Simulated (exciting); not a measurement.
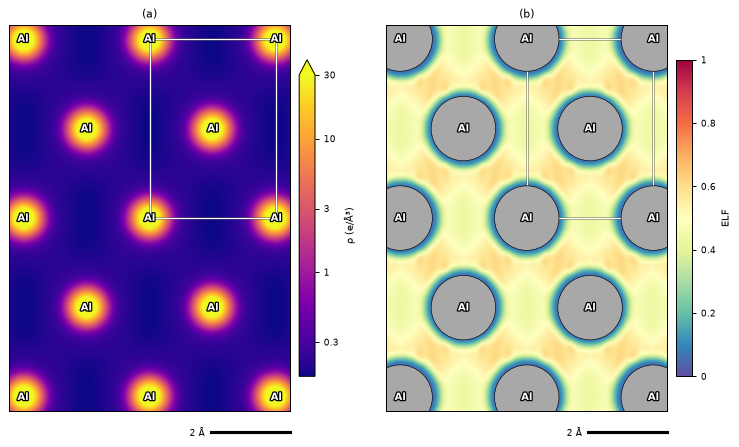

Figure 1: Al. (a) total electron density; (b) ELF on the (101) plane of the conventional cell. Grey discs cover the atomic cores in the ELF map.

Space group Im-3m; a structure from a database of computed crystals, not necessarily the ambient phase.

These are results of Kohn-Sham DFT of a periodic cell, SOGGA exchange with PBE correlation, all-electron LAPW+lo, shipped species files (exciting sodium), not measurements.

The calculation's input:

```
<input>
  <title>Al</title>
  <structure speciespath="./" tshift="false" cartesian="true">
    <crystal scale="1.88972612463">
      <basevect>-1.591218690000 1.591218690000 1.591218690000</basevect>
      <basevect>1.591218690000 -1.591218690000 1.591218690000</basevect>
      <basevect>1.591218690000 1.591218690000 -1.591218690000</basevect>
    </crystal>
    <species speciesfile="Al.xml" rmt="2">
      <atom coord="0.000000000000 0.000000000000 0.000000000000"/>
    </species>
  </structure>
  <groundstate do="fromscratch" ngridk="12 12 12" rgkmax="6.5" gmaxvr="14" lmaxapw="10" lmaxmat="10" lmaxvr="8" stype="Fermi Dirac" swidth="0.00499791" nempty="8" ValenceRelativity="iora*" epsengy="1e-05" epspot="1e-05" maxscl="60" outputlevel="high">
    <libxc exchange="XC_GGA_X_SOGGA" correlation="XC_GGA_C_PBE"/>
  </groundstate>
  <properties>
    <chargedensityplot>
      <plot3d>
        <box grid="14 14 14">
          <origin coord="0 0 0"/>
          <point coord="1 0 0"/>
          <point coord="0 1 0"/>
          <point coord="0 0 1"/>
        </box>
      </plot3d>
    </chargedensityplot>
    <elfplot>
      <plot3d>
        <box grid="14 14 14">
          <origin coord="0 0 0"/>
          <point coord="1 0 0"/>
          <point coord="0 1 0"/>
          <point coord="0 0 1"/>
        </box>
      </plot3d>
    </elfplot>
    <exccplot>
      <plot3d>
        <box grid="14 14 14">
          <origin coord="0 0 0"/>
          <point coord="1 0 0"/>
          <point coord="0 1 0"/>
          <point coord="0 0 1"/>
        </box>
      </plot3d>
    </exccplot>
  </properties>
</input>
```

Command:

```sh
OMP_NUM_THREADS=1 exciting_smp
```

Below, planes, directions and counts refer to the conventional cell (a = 3.18 Å, b = 3.18 Å, c = 3.18 Å, α = 90.00°, β = 90.00°, γ = 90.00°).

Q: What do the fields say about this system?

A:
- The section cuts through Al sites.
- Al–Al (2.76 Å): ρ at the midpoint is about 0.22 e/Å³; the ELF peaks at about 0.60 between the atoms.
- Between the atoms the lowest density in this plane is 0.17 e/Å³.

Time and hardware: the exciting run behind this took 14 s (wall time) on one thread of Arm Neoverse V2. The host was shared, so the time is rough.
